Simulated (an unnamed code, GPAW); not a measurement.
## Accuracy in the optics of SrGe2N2 (model structure)

How far do the settings move the optical read-outs of SrGe2N2 (model structure)? The cell was made here by substitution or stacking, whether or not such a phase is known. The cell is first relaxed with the unnamed code.

Main program and level: GPAW 26.7.0; DFT, revPBE, plane-wave PAW (GPAW data sets), scalar-relativistic, RPA, optical limit.

**1. Set-up**

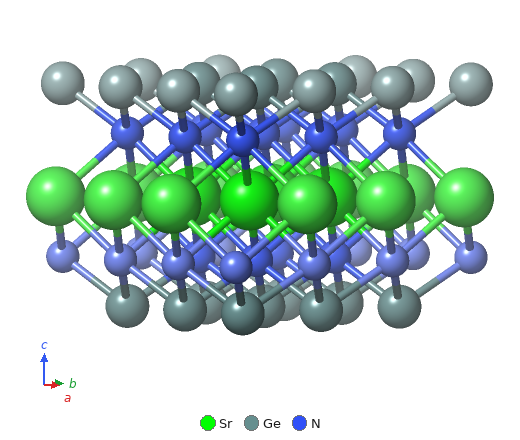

The cell as given, from the side, with the c axis up (strontium green, germanium teal, nitrogen blue). 2×2×1 cells are drawn. Some periodic images of atoms are drawn too.

The cell holds 5 atoms: 1 Sr, 2 Ge and 2 N. Its edges and angles: a = 3.316 Å, b = 3.316 Å, c = 34.551 Å, α = 90.0°, β = 90.0°, γ = 120.0°. All Pb replaced by Ge in a single layer of SrPb2N2. Vacuum lies along c. The height across the vacuum is the one that the program set for its solve, not the one typed.

**2. Relaxation**

Spectra hang on bond lengths, so the cell is first brought to its minimum.

This step: DFT, revPBE, plane-wave PAW, default files, scalar-relativistic, relaxation (unnamed code).

input.yaml

```yaml
crystal:
  lattice:
    - [3.31588164, 0.0, 0.0]
    - [-1.65794083, 2.87163774, 0.0]
    - [0.0, 0.0, 21.80736046]
  atoms:
    - { symbol: Sr, position: [0.66666667, 0.33333333, 0.5] }
    - { symbol: Ge, position: [0.0, 0.0, 0.37675559] }
    - { symbol: Ge, position: [0.33333333, 0.66666667, 0.62324441] }
    - { symbol: "N", position: [0.0, 0.0, 0.5693764] }
    - { symbol: "N", position: [0.33333333, 0.66666667, 0.4306236] }
  periodic: [true, true, false]
kpoints:
  mp_grid: { grid: [8, 8, 1] }
scf:
  occupations: { method: fermi_dirac, width: 0.05 }
hamiltonian:
  xc: revpbe
output:
  forces: true
  stress: true
  write_density: true
  write_potential: true
  elf: true
  volumetric_format: npy
relax:
  f_tol: 0.02
  max_steps: 50
  cell: {}
```

Started as:

```bash
> dft run input.yaml --threads 1 --pin off --max-ram 4096MiB --backend cpu --events-out ev --progress --plain --runs-dir out
```

Numbers of over 12 decimals in the logs are rounded to 6 here.

The program printed:

```text
[...]
cell:  # Å, volume = 328.5013 Å³
    - [3.313415, 5.769207147652801e-9, 0]
    - [-1.656707, 2.869501, 0]
    - [0, 0, 34.550541]
  atoms:
    - { symbol: Sr, position: [0.666667, 0.333333, 0.315586] }
    - { symbol: Ge, position: [-8.382965923077884e-18, -2.2333204399096055e-17, 0.233389] }
    - { symbol: Ge, position: [0.333333, 0.666667, 0.397783] }
    - { symbol: N, position: [-5.862052013694861e-18, -2.4854118293273988e-17, 0.366290] }
    - { symbol: N, position: [0.333333, 0.666667, 0.264883] }
[key lines of the parts left out:]
SCF converged after 7 iterations
Free energy (F): -12917.643695 eV
Fermi energy:    -4.653376 eV
P = ½ c Tr σ = 0.0212 N/m
```

Elapsed: 38 s, on 1 thread of Arm Neoverse V2, shared host; peak memory 0.54 GiB.

With the open boundary the program solves in a cell lengthened to 34.6 Å along the normal; volumes below are of that cell.

Step by step:

```
step  energy less that of the first step (eV)  largest force component (eV/Å)  volume (Å³)
   1                                   0.0000                          2.0884       328.99
   2                                  -0.4051                          0.2829       334.49
   3                                  -0.3714                          0.7830       322.88
   4                                  -0.4289                          0.0027       328.92
   5                                  -0.4291                          0.0042       328.50
  6*                                  -0.4290                          0.0042       328.50
```

Relaxation steps marked * repeat the geometry before them on a plane-wave basis chosen anew for their cell, so energy and pressure can jump there. Relaxation step 3 was tried and not accepted.

The run keeps the 12 symmetry operations that it works with, so distortions that break them were not tested.

```
cell as run  before  after  change
      a (Å)   3.316  3.313  -0.1 %
      b (Å)   3.316  3.313  -0.1 %
```

The atoms that moved most (Å, along periodic axes as changes of fractional coordinates times the final cell, across vacuum about the mean position):

```
atom     dx     dy      dz  length
  N4  0.000  0.000   0.239   0.239
  N5  0.000  0.000  -0.239   0.239
 Ge2  0.000  0.000  -0.152   0.152
 Ge3  0.000  0.000   0.152   0.152
```

The relaxed structure:

```
Sr Ge N
1.0
     3.31341    0.00000    0.00000
    -1.65671    2.86950    0.00000
     0.00000    0.00000   34.55054
Sr Ge N
1 2 2
Cartesian
  1.6567 0.9565 10.9037
  0.0000 0.0000 8.0637
  0.0000 1.9130 13.7436
  0.0000 0.0000 12.6555
  0.0000 1.9130 9.1519
```

The relaxation ends with a largest force component of 0.0042 eV/Å.

**3. Ground state**

First the ground state: is it a metal or has it a gap?

This step: DFT, revPBE, plane-wave PAW (GPAW data sets), scalar-relativistic, ground state (GPAW 26.7.0).

The cell differs from the one that the last finished run ended in (c 34.551 → 21.807 Å).

gs.py

```python
from ase import Atoms
from ase.dft.bandgap import bandgap
from gpaw import GPAW, PW, FermiDirac

atoms = Atoms(['Sr', 'Ge', 'Ge', 'N', 'N'],
              cell=[[3.31341462, 0.00000001, 0.00000000],
                    [-1.65670731, 2.86950123, 0.00000000],
                    [0.00000000, 0.00000000, 21.80736046]],
              scaled_positions=[[0.66666667, 0.33333333, 0.50000000],
                                [1.00000000, 1.00000000, 0.36977088],
                                [0.33333333, 0.66666667, 0.63022912],
                                [1.00000000, 1.00000000, 0.58033182],
                                [0.33333333, 0.66666667, 0.41966818]],
              pbc=[True, True, False])
atoms.calc = GPAW(mode=PW(400), xc='revPBE', kpts={'size': (8, 8, 1), 'gamma': True},
                  occupations=FermiDirac(0.05), maxiter=150, txt='gs.txt')
print('energy (eV)', atoms.get_potential_energy())
print('Fermi level (eV)', atoms.calc.get_fermi_level())
print('valence electrons', atoms.calc.get_number_of_electrons())
print('gap (eV)', bandgap(atoms.calc, output=None)[0])
print('direct gap (eV)', bandgap(atoms.calc, direct=True, output=None)[0])
atoms.calc.write('gs.gpw')
```

Started as:

```bash
> OMP_NUM_THREADS=1 python gs.py
```

The program printed:

```text
__  _  _
 | _ |_)|_||  |
 |__||  | ||/\| - 26.7.0

Versions:
  Python: 3.12.14
  ASE:    3.29.0
  Numpy:  2.5.5
  Scipy:  1.18.1
  Libxc:  7.0.0

Input parameters:
  mode=PW(ecut=400.0),
  kpts=MonkhorstPack(size=(8, 8, 1), gamma=True),
  maxiter=150,
  occupations=Occupations(name='fermi-dirac', width=0.05, fixmagmom=False),
  xc=XC(name='revPBE')

Diagonalizing LCAO Hamiltonian
Converting LCAO to pw mode

        Ge
[...]
|         19 |         4.847 |     0.000 |
|         20 |         4.848 |     0.000 |

Gap: 1.570 eV
Transition (v -> c):
  (s=0, k=0, n=13, [0.00, 0.00, 0.00]) -> (s=0, k=33, n=14, [0.50, 0.50, 0.00])
Direct/indirect transitions are different
Direct gap: 1.695 eV
Transition at: (s=0, k=0, n=13, [0.00, 0.00, 0.00])
vacuum-level: 4.856  # V

--- standard output ---
energy (eV) -22.827867
Fermi level (eV) 0.149191
valence electrons 28.0
gap (eV) 1.570079
direct gap (eV) 1.695220
[key lines of the parts left out:]
Converged in 12 steps
Free energy:     -22.827867
dipole moment: (10.072436, 16.293436, 0.001402)  # |e|*Ang
```

Read-outs, printed or worked out from the files:

```
energy                 : -22.83 eV
Fermi energy           : 0.1492 eV
gap on the k-mesh      : 1.570 eV
direct gap on the mesh : 1.695 eV
electrons              : 28
```

There is a gap, 1.57 eV on this mesh (points off the mesh can give less), so no carriers' term is needed.

**4. Bands for the response**

At the fixed density, many empty bands are solved on the mesh of the response, since the spectrum sums over them.

This step: DFT, revPBE, plane-wave PAW (GPAW data sets), scalar-relativistic, bands at fixed density (GPAW 26.7.0).

nscf.py

```python
from ase.dft.bandgap import bandgap
from gpaw import GPAW, FermiDirac

calc = GPAW('gs.gpw').fixed_density(kpts={'size': (14, 14, 1), 'gamma': True}, nbands=64, convergence={'bands': 58},
                                    occupations=FermiDirac(0.001), txt='nscf.txt')
print('gap (eV)', bandgap(calc, output=None)[0])
print('direct gap (eV)', bandgap(calc, direct=True, output=None)[0])
print('top band over the Fermi level (eV)', min(calc.get_eigenvalues(kpt=k)[57] for k in range(len(calc.get_ibz_k_points()))) - calc.get_fermi_level())
calc.write('full.gpw', mode='all')
```

Started as:

```bash
> OMP_NUM_THREADS=1 python nscf.py
```

The program printed:

```text
Diagonalizing LCAO Hamiltonian
Converting LCAO to pw mode
convergence criteria:
- Maximum integral of absolute [eigenst]ate change: 4e-08 eV^2 / valence electron
maximum number of iterations: 150

SCF iterations
|iter     |      energy | eigst |  dens |
|iter:   1||             | +3.47 |       |
|iter:   2||             | +2.17 |       |
|iter:   3||             | +1.06 |       |
[...]
|iter:  18||             | -7.28 |       |
|iter:  19||             | -7.32 |       |
|iter:  20||             | -7.43c|       |
SCF steps: 20
  __  _  _
 | _ |_)|_||  |
 |__||  | ||/\| - 26.7.0

Versions:
  Python: 3.12.14
  ASE:    3.29.0
  Numpy:  2.5.5
  Scipy:  1.18.1
  Libxc:  7.0.0

Input parameters:
  mode=PW(ecut=400.0),
  convergence={'bands': 58},
  gpts=array([ 16,  16, 105]),
  kpts=MonkhorstPack(size=(14, 14, 1), gamma=True),
  maxiter=150,
  nbands=64,
  occupations=Occupations(name='fermi-dirac', width=0.001, fixmagmom=False),
  parallel={},
  xc=XC(name='revPBE')

--- standard output ---
gap (eV) 1.570079
direct gap (eV) 1.695220
top band over the Fermi level (eV) 19.111071
```

**5. Dielectric function, RPA**

Local fields let the induced charge screen the field inside the cell, which as a rule lowers ε, most along directions where the density is uneven.

This step: DFT, revPBE, plane-wave PAW (GPAW data sets), scalar-relativistic, RPA, optical limit (GPAW 26.7.0).

df.py

```python
from gpaw.response.df import DielectricFunction

df = DielectricFunction('full.gpw', frequencies={'type': 'nonlinear', 'domega0': 0.03, 'omega2': 8},
                        ecut=50,
                        eta=0.2,
                        nbands=58,
                        truncation='2D',
                        txt='df.txt')
for direction in ['x', 'z']:
    df.get_polarizability(xc='RPA', direction=direction, filename=f'df_{direction}.csv')
```

Started as:

```bash
> OMP_NUM_THREADS=1 python df.py
```

The program printed:

```text
Using integrator: PointIntegrator
NonLinearFrequencyDescriptor(from 0.000 to 57.067 eV, 482 points)
Nonperiodic BCs:  [False False  True]
Using integrator: PointIntegrator
NonLinearFrequencyDescriptor(from 0.000 to 57.067 eV, 482 points)
Nonperiodic BCs:  [False False  True]

Calculating chi0 body with:
    Ground state adapter containing:
    Number of spins: 1
    Number of kpoints: 196
    Number of irreducible kpoints: 100
    Number of completely occupied states: 14
    Number of partially occupied states: 14

    Linear response parametrization:
    q_c: [0.0, 0.0, 0.0]
[...]
Calculating chi0 optical extensions with:
    Ground state adapter containing:
    Number of spins: 1
    Number of kpoints: 196
    Number of irreducible kpoints: 100
    Number of completely occupied states: 14
    Number of partially occupied states: 14

    Linear response parametrization:
    Number of frequency points: 482
    Planewave cutoff: 50.0
    Number of bands: 58
    Number of planewaves: 151
    Broadening (eta): 0.2
Integrating chi0 head and wings.

Symmetries of q_c:
    Direct symmetries (Uq -> q): 1
    Indirect symmetries (TUq -> q): 1
In total 2 allowed symmetries.

100 groups of equivalent kpoints. 48.979592% reduction.

Integral kind: spectral function wings
```

Read-outs, printed or worked out from the files:

- static polarisability along x: 5.422 Å

The absorbance of the free sheet, E ∥ x has structure finer than the step of the table below, so its rows give means over 1 eV, whole bins alone (the curve runs from 0 to 19.1 eV). Peaks (eV: height): 3.9: 19.5, 4.9: 21.1, 6.6: 19.5.

Sum at mesh points, not converged in k; values under the direct gap are tails of Lorentzian lines. Absorbance of the free sheet, E ∥ x against photon energy; means over each step:

```
photon energy (eV)  absorbance of the free sheet, E ∥ x (%)
                 1                                   0.0979
                 2                                    0.846
                 3                                     7.83
                 4                                     17.6
                 5                                     19.3
                 6                                     18.1
                 7                                     16.9
                 8                                     11.8
                 9                                     9.45
                10                                     8.43
                11                                     5.55
                12                                     5.21
                13                                     4.84
                14                                     4.92
                15                                     5.26
                16                                     5.50
                17                                     4.51
                18                                     4.27
```

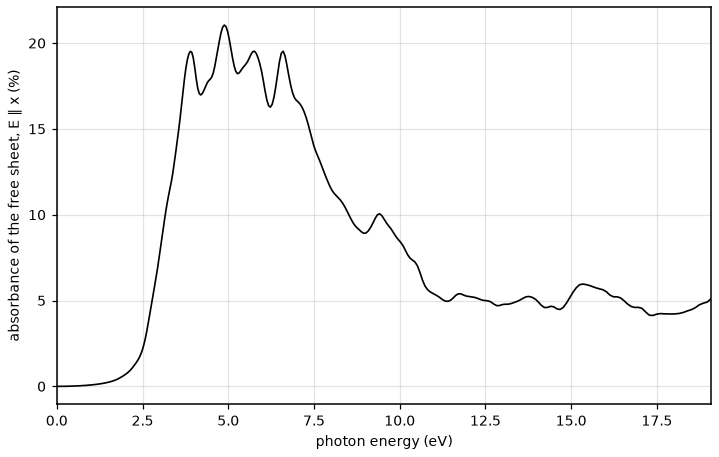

Absorbance of the free sheet, E ∥ x, plotted against photon energy.

**6. Local-field cutoff, 130 eV**

The size of the dielectric matrix is changed.

df.py

```python
from gpaw.response.df import DielectricFunction

df = DielectricFunction('full.gpw', frequencies={'type': 'nonlinear', 'domega0': 0.03, 'omega2': 8},
                        ecut=130,
                        eta=0.2,
                        nbands=58,
                        truncation='2D',
                        txt='df.txt')
for direction in ['z']:
    df.get_polarizability(xc='RPA', direction=direction, filename=f'df_{direction}.csv')
```

Started as:

```bash
> OMP_NUM_THREADS=1 python df.py
```

The program printed:

```text
Using integrator: PointIntegrator
NonLinearFrequencyDescriptor(from 0.000 to 57.067 eV, 482 points)
Nonperiodic BCs:  [False False  True]
Using integrator: PointIntegrator
NonLinearFrequencyDescriptor(from 0.000 to 57.067 eV, 482 points)
Nonperiodic BCs:  [False False  True]

Calculating chi0 body with:
    Ground state adapter containing:
    Number of spins: 1
    Number of kpoints: 196
    Number of irreducible kpoints: 100
    Number of completely occupied states: 14
    Number of partially occupied states: 14

    Linear response parametrization:
    q_c: [0.0, 0.0, 0.0]
[...]
Calculating chi0 optical extensions with:
    Ground state adapter containing:
    Number of spins: 1
    Number of kpoints: 196
    Number of irreducible kpoints: 100
    Number of completely occupied states: 14
    Number of partially occupied states: 14

    Linear response parametrization:
    Number of frequency points: 482
    Planewave cutoff: 130.0
    Number of bands: 58
    Number of planewaves: 671
    Broadening (eta): 0.2
Integrating chi0 head and wings.

Symmetries of q_c:
    Direct symmetries (Uq -> q): 1
    Indirect symmetries (TUq -> q): 1
In total 2 allowed symmetries.

100 groups of equivalent kpoints. 48.979592% reduction.

Integral kind: spectral function wings
```

The Im polarisability per area has structure finer than the step of the table below, so its rows give means over 1 eV, whole bins alone (the curve runs from 0 to 19.1 eV). Peaks (eV: height): base run 14.2: 0.826; local-field cutoff, 130 eV 14.2: 0.850.

The runs together. The Im polarisability per area by photon energy; means over each step:

```
photon energy (eV)  base run (Å)  local-field cutoff, 130 eV (Å)
                 1       0.00343                         0.00335
                 2        0.0186                          0.0179
                 3        0.0423                          0.0409
                 4        0.0799                          0.0797
                 5        0.0943                          0.0944
                 6         0.152                           0.151
                 7         0.193                           0.193
                 8         0.189                           0.189
                 9         0.150                           0.152
                10         0.172                           0.172
                11         0.266                           0.265
                12         0.379                           0.377
                13         0.551                           0.545
                14         0.722                           0.723
                15         0.691                           0.693
                16         0.673                           0.670
                17         0.748                           0.746
                18         0.767                           0.763
```

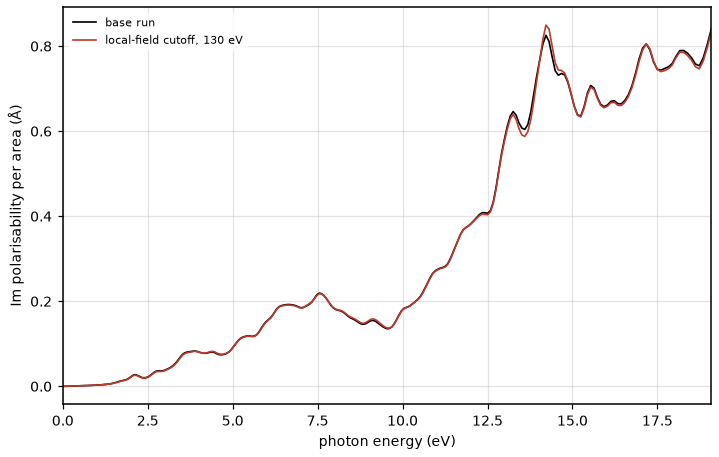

Im polarisability per area against photon energy.

**7. Scissors of 2 eV**

A scissors shift moves all empty bands up rigidly, as a cheap stand-in for the quasiparticle correction.

df.py

```python
from gpaw.response.df import DielectricFunction

df = DielectricFunction('full.gpw', frequencies={'type': 'nonlinear', 'domega0': 0.03, 'omega2': 8},
                        ecut=50,
                        eta=0.2,
                        nbands=58,
                        truncation='2D',
                        eshift=2,
                        txt='df.txt')
for direction in ['x']:
    df.get_polarizability(xc='RPA', direction=direction, filename=f'df_{direction}.csv')
```

Started as:

```bash
> OMP_NUM_THREADS=1 python df.py
```

The program printed:

```text
Using integrator: PointIntegrator
NonLinearFrequencyDescriptor(from 0.000 to 57.067 eV, 482 points)
Nonperiodic BCs:  [False False  True]
Using integrator: PointIntegrator
NonLinearFrequencyDescriptor(from 0.000 to 57.067 eV, 482 points)
Nonperiodic BCs:  [False False  True]

Calculating chi0 body with:
    Ground state adapter containing:
    Number of spins: 1
    Number of kpoints: 196
    Number of irreducible kpoints: 100
    Number of completely occupied states: 14
    Number of partially occupied states: 14

    Linear response parametrization:
    q_c: [0.0, 0.0, 0.0]
[...]
Calculating chi0 optical extensions with:
    Ground state adapter containing:
    Number of spins: 1
    Number of kpoints: 196
    Number of irreducible kpoints: 100
    Number of completely occupied states: 14
    Number of partially occupied states: 14

    Linear response parametrization:
    Number of frequency points: 482
    Planewave cutoff: 50.0
    Number of bands: 58
    Number of planewaves: 151
    Broadening (eta): 0.2
Integrating chi0 head and wings.

Symmetries of q_c:
    Direct symmetries (Uq -> q): 1
    Indirect symmetries (TUq -> q): 1
In total 2 allowed symmetries.

100 groups of equivalent kpoints. 48.979592% reduction.

Integral kind: spectral function wings
```

Read-outs, printed or worked out from the files:

| Item | Value |
| --- | --- |
| static polarisability along x | 3.885 Å |

The absorbance of the free sheet has structure finer than the step of the table below, so its rows give means over 1 eV, whole bins alone (the curve runs from 0 to 19.1 eV). Peaks (eV: height): base run 3.9: 19.5, 4.9: 21.1, 6.6: 19.5; scissors of 2 eV 5.9: 26.6, 6.9: 27.1, 8.6: 24.2.

The runs together. The absorbance of the free sheet by photon energy; means over each step:

```
photon energy (eV)  base run (%)  scissors of 2 eV (%)
                 1        0.0979                0.0251
                 2         0.846                 0.114
                 3          7.83                 0.371
                 4          17.6                  1.71
                 5          19.3                  12.1
                 6          18.1                  24.2
                 7          16.9                  25.0
                 8          11.8                  22.8
                 9          9.45                  20.9
                10          8.43                  14.5
                11          5.55                  11.4
                12          5.21                  10.1
                13          4.84                  6.63
                14          4.92                  6.14
                15          5.26                  5.66
                16          5.50                  5.74
                17          4.51                  6.05
                18          4.27                  6.28
```

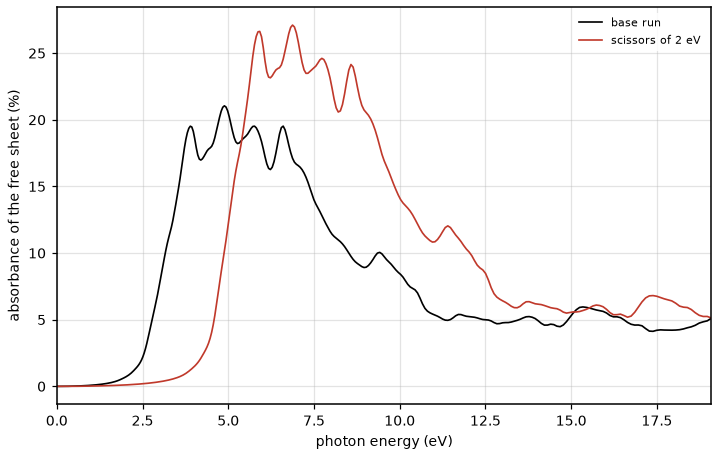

Absorbance of the free sheet against photon energy.

The static polarisability goes from 5.42 to 3.89 Å.

(Continued in part 2 of 2.)

[Machine, clock and banner lines and Python warnings are left out of the logs.]

[Logs are printed without paths, hosts, clocks, repeated set-up lines and the standing remarks that a program may print on its own settings, such as how far it seeks lower states.]

[Hosts, paths, dates, database ids (printed as entryN), source tags and the programs' standing remarks are cut or masked in the printed files.]
